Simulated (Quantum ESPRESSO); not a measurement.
## CrB2 with spin–orbit coupling along several axes

Aim: the energy of CrB2 with its moments along several crystal axes.

Program: Quantum ESPRESSO 7.5. Level of theory: PBE; plane waves with PseudoDojo 0.4.1 SR PBE standard potentials, then spin–orbit coupling on the fully relativistic files of the same set. Results are calculated unless marked as measured.

## 1. Set-up

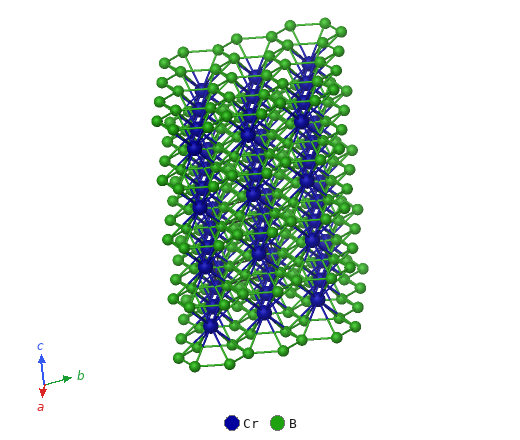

The cell as given, slightly off an axis (chromium blue, boron green). 3×2×3 cells are drawn. Some periodic images of atoms are drawn too.

The cell comes from the Crystallography Open Database.

## 2. Collinear run on scalar-relativistic files

pw.in reads:

```
&CONTROL
  calculation = 'scf'
  prefix = 'pwscf'
  outdir = './tmp'
  pseudo_dir = './pseudo'
  disk_io = 'low'
/
&SYSTEM
  ibrav = 0
  celldm(1) = 8
  nat = 3
  ntyp = 2
  ecutwfc = 70
  nbnd = 18
  occupations = 'smearing'
  smearing = 'fd'
  degauss = 0.00734986
  nspin = 2
  starting_magnetization(1) = 0.1786
  starting_magnetization(2) = 0
/
&ELECTRONS
  conv_thr = 6d-11
  electron_maxstep = 150
  mixing_beta = 0.3
/
ATOMIC_SPECIES
Cr     51.9961 Cr.upf
B      10.8100 B.upf
CELL_PARAMETERS alat
   0.7015608237673    0.0000000000000    0.0000000000000
  -0.3507804118837    0.6075694956730    0.0000000000000
   0.0000000000000    0.0000000000000    0.7251824003251
ATOMIC_POSITIONS crystal
Cr      0.0000000000    0.0000000000    0.0000000000
B       0.3333333333    0.6666666667    0.5000000000
B       0.6666666667    0.3333333333    0.5000000000
K_POINTS automatic
10 10 10 0 0 0
```

Started as:

```console
> OMP_NUM_THREADS=1 mpirun -n 2 pw.x -nk 2 -in pw.in > pw.out
```

What it wrote:

```text
Program PWSCF v.7.5 starts

     Message from routine setup:
     using ibrav=0 with symmetry is DISCOURAGED, use correct ibrav instead

     K-points division:     npool     =       2
     Subspace diagonalization in iterative solution of the eigenvalue problem:

     G-vector sticks info
     --------------------
     sticks:   dense  smooth     PW     G-vecs:    dense   smooth      PW
     Sum         595     595    187                12505    12505    2111

     Using Slab Decomposition

     bravais-lattice index     =            0
     lattice parameter (alat)  =       8.0000  a.u.
     unit-cell volume          =     158.2627 (a.u.)^3
     number of atoms/cell      =            3
     number of atomic types    =            2
     number of electrons       =        20.00
     number of Kohn-Sham states=           18
     kinetic-energy cutoff     =      70.0000  Ry
     charge density cutoff     =     280.0000  Ry
     scf convergence threshold =      6.0E-11
     mixing beta               =       0.3000
     number of iterations used =            8  plain     mixing
     Exchange-correlation= PBE
                           (   1   4   3   4   0   0   0)

     celldm(1)=   8.000000  celldm(2)=   0.000000  celldm(3)=   0.000000
     celldm(4)=   0.000000  celldm(5)=   0.000000  celldm(6)=   0.000000

     crystal axes: (cart. coord. in units of alat)
               a(1) = (   0.701561   0.000000   0.000000 )
               a(2) = (  -0.350780   0.607569   0.000000 )
               a(3) = (   0.000000   0.000000   0.725182 )

     reciprocal axes: (cart. coord. in units 2 pi/alat)
               b(1) = (  1.425393  0.822951 -0.000000 )
               b(2) = (  0.000000  1.645902  0.000000 )
               b(3) = (  0.000000 -0.000000  1.378963 )

     PseudoPot. # 1 for Cr read from file:
     Cr.upf
     Pseudo is Norm-conserving + core correction, Zval = 14.0
     Generated using ONCVPSP code by D. R. Hamann
     Using radial grid of 1638 points,  6 beta functions with:
                l(1) =   0
                l(2) =   0
                l(3) =   1
                l(4) =   1
                l(5) =   2
                l(6) =   2

     PseudoPot. # 2 for B  read from file:
     B.upf
     Pseudo is Norm-conserving + core correction, Zval =  3.0
     Generated using ONCVPSP code by D. R. Hamann
     Using radial grid of 1534 points,  4 beta functions with:
                l(1) =   0
                l(2) =   0
                l(3) =   1
                l(4) =   1

     atomic species   valence    mass     pseudopotential
     Cr               14.00    51.99610     Cr( 1.00)
     B                 3.00    10.81000     B ( 1.00)

     Starting magnetic structure
     atomic species   magnetization
     Cr              0.179
     B               0.000

     24 Sym. Ops., with inversion, found

   Cartesian axes

     site n.     atom                  positions (alat units)
         1        Cr     tau(   1) = (   0.0000000   0.0000000   0.0000000  )
         2        B      tau(   2) = (  -0.0000000   0.4050463   0.3625912  )
         3        B      tau(   3) = (   0.3507804   0.2025232   0.3625912  )

     number of k points=    84  Fermi-Dirac smearing, width (Ry)=  0.0073
                       cart. coord. in units 2pi/alat
        k(    1) = (   0.0000000   0.0000000   0.0000000), wk =   0.0010000
        k(    2) = (   0.0000000   0.0000000   0.1378963), wk =   0.0020000
        k(    3) = (   0.0000000   0.0000000   0.2757927), wk =   0.0020000
        k(    4) = (   0.0000000   0.0000000   0.4136890), wk =   0.0020000
        k(    5) = (   0.0000000   0.0000000   0.5515854), wk =   0.0020000
        [... 79 further k-points ...]

     Dense  grid:    12505 G-vectors     FFT dimensions: (  30,  30,  32)

     Generating pointlists ...
     new r_m :   0.2242 (alat units)  1.7940 (a.u.) for type    1
     new r_m :   0.1671 (alat units)  1.3367 (a.u.) for type    2

     Initial potential from superposition of free atoms

     starting charge      19.9981, renormalised to      20.0000
     Starting wfcs are   18 randomized atomic wfcs

     Self-consistent Calculation

     iteration #  1     ecut=    70.00 Ry     beta= 0.30
     Davidson diagonalization with overlap
     ethr =  1.00E-02,  avg # of iterations =  4.1

     total energy              =    -189.18766337 Ry
     estimated scf accuracy    <       2.38087951 Ry

     total magnetization       =     1.03 Bohr mag/cell
     absolute magnetization    =     1.10 Bohr mag/cell

     iteration #  2     ecut=    70.00 Ry     beta= 0.30
     Davidson diagonalization with overlap
     ethr =  1.00E-02,  avg # of iterations =  1.9

     total energy              =    -189.70253087 Ry
     estimated scf accuracy    <       0.79790463 Ry

     total magnetization       =     1.77 Bohr mag/cell
     absolute magnetization    =     2.08 Bohr mag/cell

     iteration #  3     ecut=    70.00 Ry     beta= 0.30
     Davidson diagonalization with overlap
     ethr =  3.99E-03,  avg # of iterations =  1.1

     total energy              =    -189.83082157 Ry
     estimated scf accuracy    <       0.02129472 Ry

     total magnetization       =     1.69 Bohr mag/cell
     absolute magnetization    =     1.83 Bohr mag/cell

     [... further iterations left out ...]

     iteration # 13     ecut=    70.00 Ry     beta= 0.30
     Davidson diagonalization with overlap
     ethr =  7.26E-10,  avg # of iterations =  2.0

     total energy              =    -189.83689857 Ry
     estimated scf accuracy    <          7.6E-09 Ry

     total magnetization       =     1.51 Bohr mag/cell
     absolute magnetization    =     1.65 Bohr mag/cell

     iteration # 14     ecut=    70.00 Ry     beta= 0.30
     Davidson diagonalization with overlap
     ethr =  3.81E-11,  avg # of iterations =  2.3

     total energy              =    -189.83689863 Ry
     estimated scf accuracy    <          6.6E-10 Ry

     total magnetization       =     1.51 Bohr mag/cell
     absolute magnetization    =     1.65 Bohr mag/cell

     iteration # 15     ecut=    70.00 Ry     beta= 0.30
     Davidson diagonalization with overlap
     ethr =  3.31E-12,  avg # of iterations =  2.3

     total energy              =    -189.83689863 Ry
     estimated scf accuracy    <          8.7E-11 Ry

     total magnetization       =     1.51 Bohr mag/cell
     absolute magnetization    =     1.65 Bohr mag/cell

     iteration # 16     ecut=    70.00 Ry     beta= 0.30
     Davidson diagonalization with overlap
     ethr =  4.36E-13,  avg # of iterations =  2.2

     Magnetic moment per site  (integrated on atomic sphere of radius R)
     atom   1 (R=0.224)  charge= 11.8006  magn=  1.4449
     atom   2 (R=0.167)  charge=  1.3374  magn= -0.0206
     atom   3 (R=0.167)  charge=  1.3374  magn= -0.0206

     End of self-consistent calculation

     Number of k-points >= 100: set verbosity='high' to print the bands.

     the Fermi energy is    16.5388 ev

!    total energy              =    -189.83689863 Ry
     estimated scf accuracy    <          2.0E-11 Ry
     smearing contrib. (-TS)   =      -0.00476791 Ry
     internal energy E=F+TS    =    -189.83213072 Ry

     The total energy is F=E-TS. E is the sum of the following terms:
     one-electron contribution =     -66.77743242 Ry
     hartree contribution      =      44.80353097 Ry
     xc contribution           =     -31.49224528 Ry
     ewald contribution        =    -136.36598398 Ry

     total magnetization       =     1.51 Bohr mag/cell
     absolute magnetization    =     1.65 Bohr mag/cell

     convergence has been achieved in  16 iterations

=------------------------------------------------------------------------------=
   JOB DONE.
=------------------------------------------------------------------------------=
```

Wall time 34 s (2 MPI ranks of Arm Neoverse V2, shared host); peak memory 0.19 GiB; 67 s of CPU time.

Spin moment in the atom's sphere by atom:

```
atom  spin moment in the atom's sphere (μB)
 Cr1                                   1.44
  B2                                  -0.02
  B3                                  -0.02
```

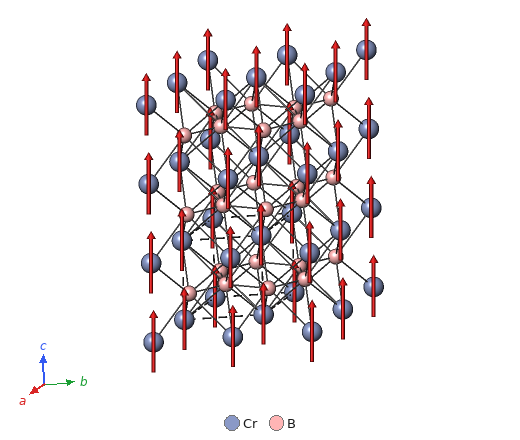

Spin moment in the atom's sphere as arrows, the longest 1.44 μB. Up and down stand for the sign. Arrows give size and sign along the axis of quantisation, drawn up and down the page. 2×2×3 cells are drawn. Some periodic images of atoms are drawn too.

This step gave:

| Quantity | Value |
| --- | --- |
| smearing term TS | 0.06487 eV |
| magnetization | 1.506 μB |
| absolute magnetization | 1.65 μB |
| final state | ferromagnetic |

## 3. One pass along [001] on 13×13×13

Each pass runs in a folder of its own that holds a copy of a collinear save from that input. The collinear spin density is turned to the axis, and its potential is diagonalised once with spin–orbit coupling on fully relativistic PseudoDojo files; the sums over occupied states, with the smearing term, are then compared.

pass.in reads:

```
&CONTROL
  calculation = 'nscf'
  prefix = 'pwscf'
  outdir = './tmp'
  pseudo_dir = './pseudo_fr'
  disk_io = 'nowf'
/
&SYSTEM
  ibrav = 0
  celldm(1) = 8
  nat = 3
  ntyp = 2
  ecutwfc = 70
  nbnd = 34
  occupations = 'smearing'
  smearing = 'fd'
  degauss = 0.00734986
  noncolin = .true.
  lspinorb = .true.
  lforcet = .true.
  starting_magnetization(1) = 0.1786
  angle1(1) = 0
  angle2(1) = 0
  starting_magnetization(2) = 0
  angle1(2) = 0
  angle2(2) = 0
/
&ELECTRONS
  conv_thr = 6d-11
  electron_maxstep = 150
  mixing_beta = 0.3
  startingpot = 'file'
  startingwfc = 'random'
  diago_thr_init = 1d-09
  diago_full_acc = .true.
/
ATOMIC_SPECIES
Cr     51.9961 Cr.upf
B      10.8100 B.upf
CELL_PARAMETERS alat
   0.7015608237673    0.0000000000000    0.0000000000000
  -0.3507804118837    0.6075694956730    0.0000000000000
   0.0000000000000    0.0000000000000    0.7251824003251
ATOMIC_POSITIONS crystal
Cr      0.0000000000    0.0000000000    0.0000000000
B       0.3333333333    0.6666666667    0.5000000000
B       0.6666666667    0.3333333333    0.5000000000
K_POINTS automatic
13 13 13 0 0 0
```

Started as:

```console
> OMP_NUM_THREADS=1 mpirun -n 2 pw.x -nk 2 -in pass.in > pass.out
```

What it wrote:

```text
[banner, memory and clock lines left out]
Program PWSCF v.7.5 starts

     Fixed quantization axis for GGA:     0.000000    0.000000    1.000000
     Message from routine setup:
     using ibrav=0 with symmetry is DISCOURAGED, use correct ibrav instead

     bravais-lattice index     =            0
     lattice parameter (alat)  =       8.0000  a.u.
     unit-cell volume          =     158.2627 (a.u.)^3
     number of atoms/cell      =            3
     number of atomic types    =            2
     number of electrons       =        20.00
     number of Kohn-Sham states=           34
     kinetic-energy cutoff     =      70.0000  Ry
     charge density cutoff     =     280.0000  Ry
     Exchange-correlation= PBE
                           (   1   4   3   4   0   0   0)
     Noncollinear calculation with spin-orbit

     [... lines left out ...]
     PseudoPot. # 1 for Cr read from file:
     Cr.upf
     Pseudo is Norm-conserving + core correction, Zval = 14.0

     PseudoPot. # 2 for B  read from file:
     B.upf
     Pseudo is Norm-conserving + core correction, Zval =  3.0

     atomic species   valence    mass     pseudopotential
     Cr               14.00    51.99610     Cr( 1.00)
     B                 3.00    10.81000     B ( 1.00)

     24 Sym. Ops., with inversion, found

   Cartesian axes

     site n.     atom                  positions (alat units)
         1        Cr     tau(   1) = (   0.0000000   0.0000000   0.0000000  )
         2        B      tau(   2) = (  -0.0000000   0.4050463   0.3625912  )
         3        B      tau(   3) = (   0.3507804   0.2025232   0.3625912  )

     number of k points=   147  Fermi-Dirac smearing, width (Ry)=  0.0073

     Number of k-points >= 100: set verbosity='high' to print them.

     Dense  grid:    12505 G-vectors     FFT dimensions: (  30,  30,  32)

     Generating pointlists ...
     new r_m :   0.2242 (alat units)  1.7940 (a.u.) for type    1
     new r_m :   0.1671 (alat units)  1.3367 (a.u.) for type    2
     Message from routine read_rhog:
     some spin components not found

 -----------
Spin angles Theta, Phi (degree) =   0.0000  0.0000
 -----------

     The potential is recalculated from file :
     [... lines left out ...]
     Starting wfcs are random

     Band Structure Calculation
     Davidson diagonalization with overlap

     ethr =  1.00E-09,  avg # of iterations = 41.4

     End of band structure calculation

     Number of k-points >= 100: set verbosity='high' to print the bands.

     the Fermi energy is    16.5491 ev
     (compare with:    16.5388 eV, computed in scf)
```

It took 96 s on 2 MPI ranks; peak memory 0.12 GiB; 3.2 min of CPU time.

## 4. One pass along [100] on 13×13×13

Changes to pass.in since step 3:

```diff
@@ -21,6 +21,6 @@
   starting_magnetization(1) = 0.1786
-  angle1(1) = 0
+  angle1(1) = 90
   angle2(1) = 0
   starting_magnetization(2) = 0
-  angle1(2) = 0
+  angle1(2) = 90
   angle2(2) = 0
```

What it wrote:

```text
     [... lines left out ...]
Program PWSCF v.7.5 starts
     [... lines left out ...]
     number of atoms/cell      =            3
     [... lines left out ...]
     number of electrons       =        20.00
     number of Kohn-Sham states=           34
     kinetic-energy cutoff     =      70.0000  Ry
     charge density cutoff     =     280.0000  Ry
     [... lines left out ...]
     Noncollinear calculation with spin-orbit
     [... lines left out ...]
      8 Sym. Ops., with inversion, found
     [... lines left out ...]
     number of k points=   343  Fermi-Dirac smearing, width (Ry)=  0.0073
     [... lines left out ...]
Spin angles Theta, Phi (degree) =  90.0000  0.0000
     [... lines left out ...]
     the Fermi energy is    16.5491 ev
     (compare with:    16.5388 eV, computed in scf)
```

Elapsed: 3.7 min, on 2 MPI ranks; peak memory 0.12 GiB; 7.4 min of CPU time.

## 5. The smearing term

The sum of energies times occupations is what pw.x prints as eband (for fewer than 100 k points). With Fermi–Dirac smearing the quantity to compare holds −TS as well, computed here from the energies and weights in the run's XML file (meV a cell, from the first axis, mesh 13×13×13):

```
 axis  plain sum      −TS  free energy
[001]     0.0000   0.0000       0.0000
[100]     0.1911  -0.1007       0.0904
```

## 6. Anisotropy

A pass yields neither state nor moment: for the force theorem these columns are the collinear run's. Anisotropy, by row:

```
          way      mesh   axis          state  energy less the first axis' (meV a primitive cell)  largest spin moment (μB)  CPU time (s)
force theorem  13x13x13  [001]  ferromagnetic                                                   0                     1.445         192.7
force theorem  13x13x13  [100]  ferromagnetic                                             0.09042                     1.445         443.4
```

## 7. Results

```yaml
state: ferromagnetic
largest_spin_moment: 1.44 μB
easy_axis_of_those_tried_on_this_mesh: not resolved
energy_along_100_less_001_force_theorem: 0.0904 meV a primitive cell, 0.62 MJ/m³
```

In words: On 13×13×13, leaving out the smearing term would shift a difference by 0.10 meV, against 0.090 meV for the largest. Differences this small usually change with the mesh, so the easy axis is taken as not resolved. One mesh cannot show that the size is converged, and with itinerant moments even the sign can change with the mesh. Shape anisotropy is not included. The moments were started parallel in the primitive cell; if the crystal orders otherwise, its anisotropy is another. Energies are free energies at an electronic temperature of 1160 K, which lowers moments and differences where the moments are itinerant. The cutoff lies under the 94 Ry that these files are usually run at.

[Logs and program files are shortened in this print: banners, set-up blocks, solver, clock and traceback lines can be left out without a mark of their own.]

[Logs are printed without paths, hosts, clocks, repeated set-up lines and the standing remarks that a program may print on its own settings, such as how far it seeks lower states.]

[Hosts, paths, dates, database ids (printed as entryN), source tags and the programs' standing remarks are cut or masked in the printed files.]

[Where a cell is said to come from a database of computed structures, the database is the Materials Project.]
